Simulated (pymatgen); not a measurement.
# X-ray and neutron powder patterns of SI₂O₆

SI₂O₆, monoclinic, space group C2/c (No. 15), a = 15.189 Å, b = 4.701 Å, c = 10.004 Å and β = 124.2° (computed by DFT). Both patterns were computed from this one structure by kinematic theory, for X-rays of 0.5 Å and neutrons of 1 Å (nuclear scattering alone). The axis d doesn’t depend on the wavelength, so lines of the same planes stand at the same place.

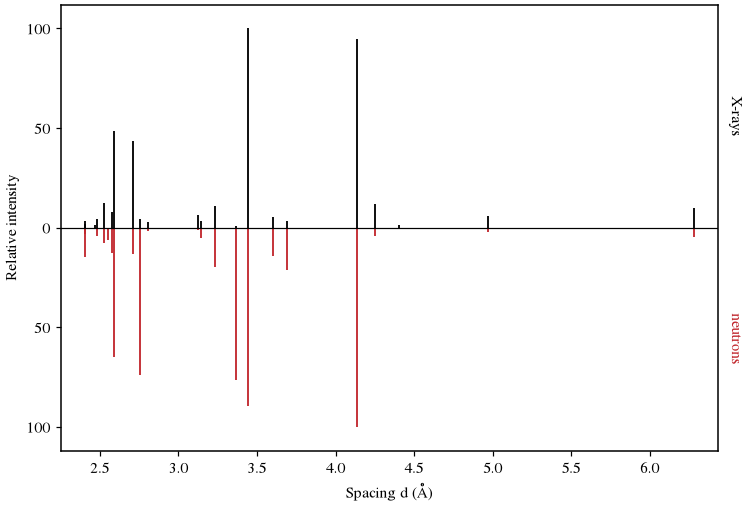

In the range that both cover, (311̄) (d = 3.441 Å) is the strongest line with X-rays and (002) (d = 4.138 Å) with neutrons. (112̄) goes from 1 % with X-rays to 76 % with neutrons. (313̄) goes from 43 % with X-rays to 13 % with neutrons. X-rays scatter from electrons, so I with 53 of them outweighs O with 8, and the atoms' scattering falls off towards small d. Neutrons scatter from nuclei, without such a fall-off, and with scattering lengths that have nothing to do with the number of electrons: 5.3 fm for I, 2.8 fm for S and 5.8 fm for O. The X-ray pattern was computed with B factors of 0.8 to 1.4 Å², the neutron pattern with the atoms at rest. Both patterns are scaled to their strongest line in the range shown; lines under about 0.5 % are missing. The structure is taken as given: this run doesn't tell whether it is the form that the compound takes at room conditions.

What the underlying runs cost (pymatgen, SI2O6), all on 1 thread of Arm Neoverse N1, shared host:

| run | wall time |
| --- | --- |
| X-ray powder pattern | 2.1 s |
| neutron powder pattern | 2.1 s |
